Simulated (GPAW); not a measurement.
# Optical spectrum of CsPbI2Br, level by level, part 2 of 2

Settings are changed, step by step, from a base run on CsPbI2Br.

GPAW 26.7.0; DFT, PBE, plane-wave PAW (GPAW data sets), scalar-relativistic, RPA, optical limit.

So far, electronic dielectric constant ε∞, mean over x, y and z (by symmetry where fewer were run): step 4 (dielectric function, RPA) 6.33.

### Step 8. ALDA kernel

ALDA on top of RPA lets exchange and correlation respond too.

This step: DFT, PBE, plane-wave PAW (GPAW data sets), scalar-relativistic, linear-response TDDFT with the ALDA kernel, optical limit (GPAW 26.7.0).

Input file df.py:

```python
from gpaw.response.df import DielectricFunction

df = DielectricFunction('full.gpw', frequencies={'type': 'nonlinear', 'domega0': 0.03, 'omega2': 8},
                        ecut=30,
                        eta=0.1,
                        nbands=98,
                        txt='df.txt')
for direction in ['x']:
    df.get_dielectric_function(xc='ALDA', direction=direction, filename=f'df_{direction}.csv')
```

On the command line:

```
$ OMP_NUM_THREADS=1 python df.py
```

What it wrote:

```text
Using integrator: PointIntegrator
NonLinearFrequencyDescriptor(from 0.000 to 46.201 eV, 455 points)
Nonperiodic BCs:  [False False False]
Using integrator: PointIntegrator
NonLinearFrequencyDescriptor(from 0.000 to 46.201 eV, 455 points)
Nonperiodic BCs:  [False False False]

Calculating chi0 body with:
    Ground state adapter containing:
    Number of spins: 1
    Number of kpoints: 96
    Number of irreducible kpoints: 24
    Number of completely occupied states: 22
    Number of partially occupied states: 22

    Linear response parametrization:
    q_c: [0.0, 0.0, 0.0]
[...]
Calculating chi0 optical extensions with:
    Ground state adapter containing:
    Number of spins: 1
    Number of kpoints: 96
    Number of irreducible kpoints: 24
    Number of completely occupied states: 22
    Number of partially occupied states: 22

    Linear response parametrization:
    Number of frequency points: 455
    Planewave cutoff: 30.0
    Number of bands: 98
    Number of planewaves: 85
    Broadening (eta): 0.1
Integrating chi0 head and wings.

Symmetries of q_c:
    Direct symmetries (Uq -> q): 16
    Indirect symmetries (TUq -> q): 0
In total 16 allowed symmetries.

24 groups of equivalent kpoints. 75.0% reduction.

Integral kind: spectral function wings
```

Run time: 77 s. Hardware: 1 thread of AMD EPYC 7R43, shared host; peak memory 1.2 GiB.

Numbers from this step:

| Item | Value |
| --- | --- |
| electronic dielectric constant ε∞ along x | 7.374 |

The Im ε has structure finer than the step of the table below, so its rows give means over 1 eV, whole bins alone (the curve runs from 0 to 15.0 eV). Peaks (eV: height): base run 2.4: 12.7, 2.8: 13.6, 6.5: 3.35; ALDA kernel 2.4: 12.8, 2.8: 13.7, 6.4: 3.98.

The runs together. Table of Im ε by photon energy; means over each step:

```csv
photon energy (eV),base run,ALDA kernel
1,0.911,0.937
2,6.38,6.52
3,8.81,8.89
4,1.70,1.75
5,2.01,2.21
6,2.17,2.58
7,2.16,2.35
8,1.55,1.66
9,1.89,2.07
10,1.30,1.38
11,0.908,1.00
12,0.942,1.10
13,0.998,1.24
14,1.01,1.21
```

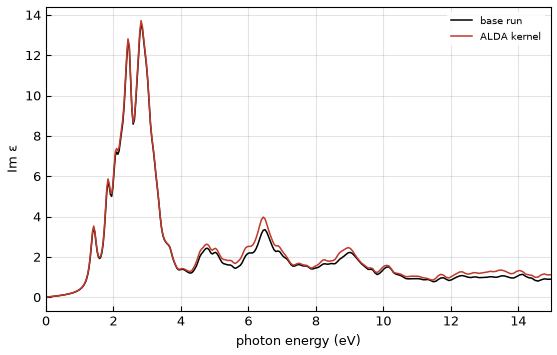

Im ε against photon energy.

ε∞ along x goes from 7.14 to 7.37, at about the same cost with the bands' step included (this step alone took 77 s, against 69 s). The two runs hold different numbers of directions, so their times don't compare closely.

### Step 9. Coarser mesh, 4×4×4

A change of the response mesh tests the sum over the zone.

This step: DFT, PBE, plane-wave PAW (GPAW data sets), scalar-relativistic, bands at fixed density (GPAW 26.7.0).

Input file nscf.py:

```python
from ase.dft.bandgap import bandgap
from gpaw import GPAW, FermiDirac

calc = GPAW('gs.gpw').fixed_density(kpts={'size': (4, 4, 4), 'gamma': True}, nbands=104, convergence={'bands': 98},
                                    occupations=FermiDirac(0.001), txt='nscf.txt')
print('gap (eV)', bandgap(calc, output=None)[0])
print('direct gap (eV)', bandgap(calc, direct=True, output=None)[0])
print('top band over the Fermi level (eV)', min(calc.get_eigenvalues(kpt=k)[97] for k in range(len(calc.get_ibz_k_points()))) - calc.get_fermi_level())
calc.write('full.gpw', mode='all')
```

On the command line:

```
$ OMP_NUM_THREADS=1 python nscf.py
```

What it wrote:

```text
Diagonalizing LCAO Hamiltonian
Converting LCAO to pw mode
convergence criteria:
- Maximum integral of absolute [eigenst]ate change: 4e-08 eV^2 / valence electron
maximum number of iterations: 150

SCF iterations
|iter     |      energy | eigst |  dens |
|iter:   1||             | +3.67 |       |
|iter:   2||             | +2.45 |       |
|iter:   3||             | +1.58 |       |
[...]
|iter:  20||             | -3.60 |       |
|iter:  21||             | -3.78 |       |
```

Wall time 5.7 min (1 thread); peak memory 0.41 GiB.

The run was cut off at its time limit.

### Step 10. Runs side by side

Times include the step that made the bands; memory is that of the last step alone.

Times are for 1 thread of AMD EPYC 7R43, shared host. The series side by side:

```csv
no.,run,electronic dielectric constant ε∞ along x,time,memory (GiB)
1,"dielectric function, RPA",7.144,13 min,0.47
2,scissors of 2 eV,4.780,13 min,0.47
3,bootstrap kernel with scissors of 2 eV,5.527,13 min,0.47
4,tetrahedron sum,6.438,13 min,0.49
5,ALDA kernel,7.374,14 min,1.2
```

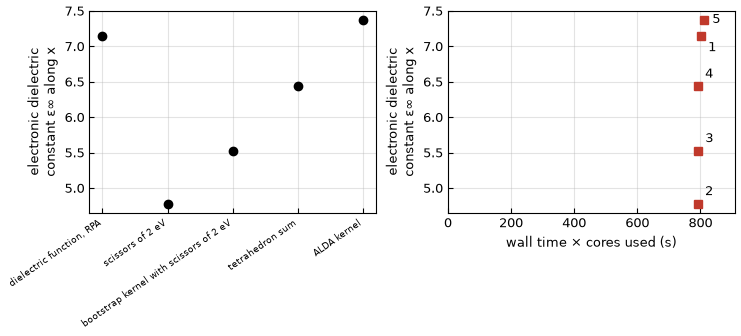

The series as plots; the last panel sets the first result against cost, with the runs numbered as in the table.

### Step 11. Results

| Property | Result |
| --- | --- |
| electronic dielectric constant ε∞, mean over x, y and z (by symmetry where fewer were run) (RPA) | 6.33 |

In words: ε∞ moves most in “scissors of 2 eV, E ∥ x” (-33 %), “bootstrap kernel with scissors of 2 eV, E ∥ x” (-23 %) and “tetrahedron sum, E ∥ x” (-10 %). On the mesh the gap is 1.41 eV and the least direct gap 1.41 eV. Across the runs of step 10 the electronic dielectric constant ε∞ along x runs from 4.78 (scissors of 2 eV) to 7.37 (ALDA kernel). In the base spectrum excitons and phonon-assisted transitions are missing; PBE gaps are as a rule too small, which pulls the onset down and ε∞ up, while the missing spin-orbit coupling works the other way with such heavy atoms. Long-range and bootstrap kernels model the attraction of electron and hole only roughly. Spin-orbit coupling is left out although heavy atoms are present. In the base run the sum runs over mesh points 0.25 Å⁻¹ apart with no interpolation, so peaks are partly noise of the mesh and static values carry its error. Besides steps told in other documents, this task had 1 step that ran out of time; those not told in a step above aren't shown.

[Machine, clock and banner lines and Python warnings are left out of the logs.]

[Logs are printed without paths, hosts, clocks, repeated set-up lines and the standing remarks that a program may print on its own settings, such as how far it seeks lower states.]

[Hosts, paths, dates, database ids (printed as entryN), source tags and the programs' standing remarks are cut or masked in the printed files.]
